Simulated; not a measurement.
# Cs2SiF6 (Fm-3m): the host for defect calculations, part 2 of 2

Aim: the runs on the perfect crystal Cs2SiF6 (Fm-3m) that a defect calculation needs first.

Plane-wave PAW DFT, PBEsol; single point of the host's primitive cell on a dense mesh (the session's first sound run).

So far: Set-up; Primitive cell on a dense mesh; Self-consistent run; Defect free supercell relaxed from its symmetric sites.

## (5) Defect free supercell relaxed from displaced atoms

This step: plane-wave PAW DFT, PBEsol; relaxation of the defect-free supercell from random displacements, a test of the host's stability.

File pristine.rattled/input.yaml:

```yaml
crystal:
  lattice:
    - [8.8452540031, 0.0, 0.0]
    - [0.0, 8.8452540031, 0.0]
    - [0.0, 0.0, 8.8452540031]
  atoms:
    - { symbol: Cs, position: [0.25, 0.25, 0.75] }
    - { symbol: Cs, position: [0.25, 0.75, 0.25] }
    - { symbol: Cs, position: [0.75, 0.25, 0.25] }
    - { symbol: Cs, position: [0.75, 0.75, 0.75] }
    - { symbol: Cs, position: [0.25, 0.25, 0.25] }
    - { symbol: Cs, position: [0.25, 0.75, 0.75] }
    - { symbol: Cs, position: [0.75, 0.25, 0.75] }
    - { symbol: Cs, position: [0.75, 0.75, 0.25] }
    - { symbol: Si, position: [0.0, 0.0, 0.0] }
    - { symbol: Si, position: [0.0, 0.5, 0.5] }
    - { symbol: Si, position: [0.5, 0.0, 0.5] }
    - { symbol: Si, position: [0.5, 0.5, 0.0] }
    - { symbol: F, position: [0.0, 0.3069211285, 0.5] }
    - { symbol: F, position: [0.0, 0.8069211285, 0.0] }
    - { symbol: F, position: [0.5, 0.3069211285, 0.0] }
    - { symbol: F, position: [0.5, 0.8069211285, 0.5] }
    - { symbol: F, position: [0.0, 0.0, 0.1930788715] }
    - { symbol: F, position: [0.0, 0.5, 0.6930788715] }
    - { symbol: F, position: [0.5, 0.0, 0.6930788715] }
    - { symbol: F, position: [0.5, 0.5, 0.1930788715] }
    - { symbol: F, position: [0.0, 0.0, 0.8069211285] }
    - { symbol: F, position: [0.0, 0.5, 0.3069211285] }
    - { symbol: F, position: [0.5, 0.0, 0.3069211285] }
    - { symbol: F, position: [0.5, 0.5, 0.8069211285] }
    - { symbol: F, position: [0.0, 0.1930788715, 0.0] }
    - { symbol: F, position: [0.0, 0.6930788715, 0.5] }
    - { symbol: F, position: [0.5, 0.1930788715, 0.5] }
    - { symbol: F, position: [0.5, 0.6930788715, 0.0] }
    - { symbol: F, position: [0.3069211285, 0.0, 0.5] }
    - { symbol: F, position: [0.3069211285, 0.5, 0.0] }
    - { symbol: F, position: [0.8069211285, 0.0, 0.0] }
    - { symbol: F, position: [0.8069211285, 0.5, 0.5] }
    - { symbol: F, position: [0.1930788715, 0.0, 0.0] }
    - { symbol: F, position: [0.1930788715, 0.5, 0.5] }
    - { symbol: F, position: [0.6930788715, 0.0, 0.5] }
    - { symbol: F, position: [0.6930788715, 0.5, 0.0] }
basis:
  ecutwfc: 420
  xc_grid: 2
hamiltonian:
  xc: pbesol
kpoints:
  mp_grid: { grid: [1, 1, 1], shift: [0.25, 0.25, 0.25] }
scf:
  occupations: { method: fermi_dirac, width: 0.01 }
  max_iter: 80
output:
  forces: true
relax:
  f_tol: 0.01
  max_steps: 120
  random_displacement: { amplitude: 0.08, seed: 3991 }
checkpoint:
  write: "../pristine.rattled.run"
  compress: false
  write_wavefunctions: false
  write_every: 100000
```

Started as:

```console
dft run input.yaml --threads 4 --pin off --max-ram 13189MiB --backend cpu --events-out ev --progress --plain --runs-dir out
```

Numbers of over 12 decimals in the logs are rounded to 6 here.

The program printed:

```text
[...]
Crystal: 36 atoms, lattice volume = 692.040 Å³
Basis set: ecut = 420 eV, 13517 PW (Γ), exchange–correlation on 120×120×120 points (8 copies of the dense FFT grid, shifted against one another)
Bands: 164, of which v1, the nominal top of the filled ones, is band 128 counted from 1 (127 counted from 0)
Symmetry: 1 space group operations
k-points: 1
[...]
SCF iter   1: F=—  HF=-66430.324460 eV  |F-HF|=—  |Δ(HF+E_count)|=         —  Δρ=1.06e-2  dr2=4.73e-1  ethr=1.77e-3  ⟨swp⟩=7.0  Hψ=775  notcnv=0  defer=15
[...]
SCF iter   7: F=-66430.179126 eV  HF=-66430.179126 eV  |F-HF|=2.99e-7  |Δ(HF+E_count)|=   1.17e-6  Δρ=1.18e-5  dr2=6.12e-7  ethr=9.77e-10  ⟨swp⟩=4.0  Hψ=477  notcnv=0
SCF 1 converged in 7 iterations: F = -66430.179126 eV  dr2 = 6.12e-7
[...]
relax step   1: F+E_penalty+E_count = -66430.17912586 eV  Δ(F+E_penalty+E_count) = +0.000e0 eV  max|allowed force component| = 4.196e0 eV/Å  Δτ_max = 0.0000 Å  (7 SCF iters, dr2 threshold 2.50e-6 eV, accepted)
[... the SCF cycles and remarks between the steps are left out from here to the last step ...]
relax step   2: F+E_penalty+E_count = -66430.91241953 eV  Δ(F+E_penalty+E_count) = -7.333e-1 eV  max|allowed force component| = 2.710e0 eV/Å  Δτ_max = 0.1949 Å  (7 SCF iters, dr2 threshold 1.00e-4 eV, accepted)
relax step   3: F+E_penalty+E_count = -66431.41639198 eV  Δ(F+E_penalty+E_count) = -5.040e-1 eV  max|allowed force component| = 5.412e-2 eV/Å  Δτ_max = 0.1209 Å  (6 SCF iters, dr2 threshold 1.00e-4 eV, accepted)
relax step   4: F+E_penalty+E_count = -66431.41640855 eV  Δ(F+E_penalty+E_count) = -1.656e-5 eV  max|allowed force component| = 5.397e-2 eV/Å  Δτ_max = 0.0000 Å  (5 SCF iters, accepted)
relax step   5: F+E_penalty+E_count = -66431.41729792 eV  Δ(F+E_penalty+E_count) = -8.894e-4 eV  max|allowed force component| = 2.060e-2 eV/Å  Δτ_max = 0.0110 Å  (6 SCF iters, dr2 threshold 1.82e-7 eV, accepted)
SCF iter   1: F=—  HF=-66431.414283 eV  |F-HF|=—  |Δ(HF+E_count)|=         —  Δρ=5.38e-4  dr2=5.81e-4  ethr=2.77e-6  ⟨swp⟩=5.0  Hψ=345  notcnv=0  defer=32
[...]
SCF iter   6: F=-66431.417536 eV  HF=-66431.417536 eV  |F-HF|=1.58e-8  |Δ(HF+E_count)|=   2.68e-8  Δρ=2.58e-6  dr2=2.78e-8  ethr=3.91e-11  ⟨swp⟩=4.0  Hψ=508  notcnv=0
SCF 6 converged in 6 iterations: F = -66431.417536 eV  dr2 = 2.78e-8
relax step   6: F+E_penalty+E_count = -66431.41753582 eV  Δ(F+E_penalty+E_count) = -2.379e-4 eV  max|allowed force component| = 1.330e-3 eV/Å  Δτ_max = 0.0068 Å  (6 SCF iters, accepted)
SCF converged after 6 iterations
Free energy (F): -66431.417536 eV
[...]
Internal energy: -66431.417536 eV  (E = F + TS)
E sigma→0 (E₀):  -66431.417536 eV
Fermi energy:    4.786192 eV
[...]
--- Forces (eV/Å), atoms counted from 1 ---
  atom   1  Cs    -0.00070462     0.00040985    -0.00012130
  atom   2  Cs    -0.00024287    -0.00023033    -0.00009917
  atom   3  Cs    -0.00026406     0.00041477    -0.00042612
  atom   4  Cs    -0.00026942     0.00052795     0.00025686
  atom   5  Cs     0.00037198    -0.00046265    -0.00013146
  atom   6  Cs    -0.00006953    -0.00014327     0.00053630
  atom   7  Cs     0.00058751    -0.00013791     0.00008842
  atom   8  Cs     0.00052038    -0.00038122     0.00039973
  atom   9  Si     0.00133078     0.00036702    -0.00071860
  atom  10  Si     0.00070870    -0.00108072    -0.00034295
  atom  11  Si    -0.00131967     0.00029726    -0.00053773
  atom  12  Si    -0.00080823     0.00034409     0.00117250
  atom  13  F      0.00012971     0.00036596     0.00004208
  atom  14  F      0.00008893    -0.00014974    -0.00000651
  atom  15  F      0.00037098    -0.00017425    -0.00009234
  atom  16  F      0.00058717    -0.00026815    -0.00012964
  atom  17  F     -0.00035295    -0.00009986    -0.00008965
  atom  18  F     -0.00045466     0.00077063     0.00030567
  atom  19  F      0.00028022    -0.00017615     0.00015177
  atom  20  F     -0.00044518    -0.00015555    -0.00010979
  atom  21  F     -0.00033469    -0.00011707    -0.00006431
  atom  22  F      0.00020867     0.00025136     0.00009960
  atom  23  F      0.00023122     0.00009633     0.00000631
  atom  24  F      0.00065608    -0.00032184    -0.00014606
  atom  25  F     -0.00066320    -0.00016945    -0.00004399
  atom  26  F     -0.00021278     0.00049266    -0.00009635
  atom  27  F     -0.00001230    -0.00018915     0.00039516
  atom  28  F      0.00026971    -0.00021494    -0.00012499
  atom  29  F      0.00040412    -0.00048719    -0.00025041
  atom  30  F      0.00010345    -0.00039268    -0.00066617
  atom  31  F     -0.00045333    -0.00032432    -0.00009162
  atom  32  F     -0.00033777     0.00023891     0.00018581
  atom  33  F     -0.00048705     0.00032507    -0.00013305
  atom  34  F     -0.00014137     0.00064456     0.00060620
  atom  35  F      0.00052272     0.00014579    -0.00028336
  atom  36  F      0.00024523    -0.00004547     0.00051919
  max |Σ_I F_I| component: 6.00e-5 eV/Å
--- Relaxed structure (6 steps of the walk, 6 accepted, 0 SCFs on fresh bases) ---
  F+E_penalty+E_count = -66431.41753582 eV   max|allowed force component| = 1.330e-3 eV/Å
  atoms:
    - { symbol: Cs, position: [0.249424, 0.250430, 0.749401] }
    - { symbol: Cs, position: [0.249396, 0.750476, 0.249396] }
    - { symbol: Cs, position: [0.749388, 0.250429, 0.249377] }
    - { symbol: Cs, position: [0.749429, 0.750423, 0.749338] }
    - { symbol: Cs, position: [0.249082, 0.250192, 0.249061] }
    - { symbol: Cs, position: [0.249046, 0.750143, 0.749017] }
    - { symbol: Cs, position: [0.749052, 0.250144, 0.749074] }
    - { symbol: Cs, position: [0.749034, 0.750170, 0.249032] }
    - { symbol: Si, position: [-0.000743, 0.000297, -0.000742] }
    - { symbol: Si, position: [-0.000783, 0.500228, 0.499178] }
    - { symbol: Si, position: [0.499221, 0.000317, 0.499252] }
    - { symbol: Si, position: [0.499228, 0.500362, -0.000818] }
    - { symbol: F, position: [-0.000827, 0.307146, 0.499151] }
    - { symbol: F, position: [-0.000828, 0.807218, -0.000743] }
    - { symbol: F, position: [0.499193, 0.307281, -0.000807] }
    - { symbol: F, position: [0.499133, 0.807238, 0.499293] }
    - { symbol: F, position: [-0.000745, 0.000288, 0.192338] }
    - { symbol: F, position: [-0.000707, 0.500174, 0.692258] }
    - { symbol: F, position: [0.499214, 0.000348, 0.692330] }
    - { symbol: F, position: [0.499374, 0.500354, 0.192266] }
    - { symbol: F, position: [-0.000732, 0.000311, 0.806176] }
    - { symbol: F, position: [-0.000853, 0.500275, 0.306099] }
    - { symbol: F, position: [0.499220, 0.000284, 0.306171] }
    - { symbol: F, position: [0.499084, 0.500371, 0.806104] }
    - { symbol: F, position: [-0.000652, 0.193378, -0.000747] }
    - { symbol: F, position: [-0.000738, 0.693307, 0.499217] }
    - { symbol: F, position: [0.499299, 0.193398, 0.499198] }
    - { symbol: F, position: [0.499254, 0.693443, -0.000820] }
    - { symbol: F, position: [0.306137, 0.000417, 0.499266] }
    - { symbol: F, position: [0.306148, 0.500408, -0.000655] }
    - { symbol: F, position: [0.806179, 0.000397, -0.000738] }
    - { symbol: F, position: [0.806138, 0.500284, 0.499257] }
    - { symbol: F, position: [0.192341, 0.000196, -0.000749] }
    - { symbol: F, position: [0.192299, 0.500167, 0.499088] }
    - { symbol: F, position: [0.692297, 0.000222, 0.499245] }
    - { symbol: F, position: [0.692307, 0.500316, -0.000973] }
```

Elapsed: 19 s, on 4 threads of Arm Neoverse V2, shared host; peak memory 0.91 GiB.

The steps of the relaxation:

| step | energy less that of the first step (eV) | largest force component (eV/Å) |
| --- | --- | --- |
| 1 | 0.0000 | 4.1962 |
| 2 | -0.7333 | 2.7096 |
| 3 | -1.2373 | 0.0541 |
| 4 | -1.2373 | 0.0540 |
| 5 | -1.2382 | 0.0206 |
| 6 | -1.2384 | 0.0013 |

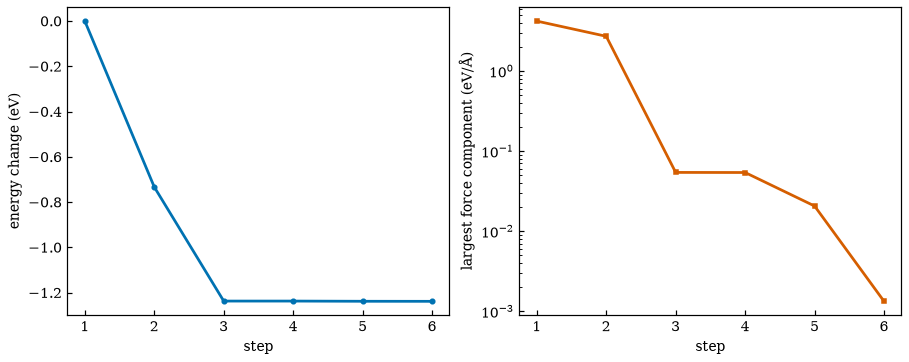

Energy and largest force along the relaxation.

The relaxation ends 34 meV an atom lower than the displaced start, with a largest force component of 0.0013 eV/Å.

## (6) Results

- supercell relaxed in its symmetry less the displaced and relaxed one: 0.000 eV
- energy an atom at one point at (¼, ¼, ¼) less that on the dense mesh: 0.000 eV

Step 5: The energy fell by 1.238 eV from the randomly displaced start; the atoms end within 0.005 Å of the sites as typed, once the mean shift is taken out. The displaced cell ends within 0.01 eV of the symmetric one relaxed in its symmetry, so no lower structure shows in this supercell. All at zero temperature.

[Logs are printed without paths, hosts, clocks, repeated set-up lines and the standing remarks that a program may print on its own settings, such as how far it seeks lower states.]

[Hosts, paths, dates, database ids (printed as entryN), source tags and the programs' standing remarks are cut or masked in the printed files.]

[Runs of the host that timed out are not shown.]

[For some hosts the program warned that the k-mesh of the response run may be too coarse for force constants and the static dielectric constant; such warnings are not always shown.]
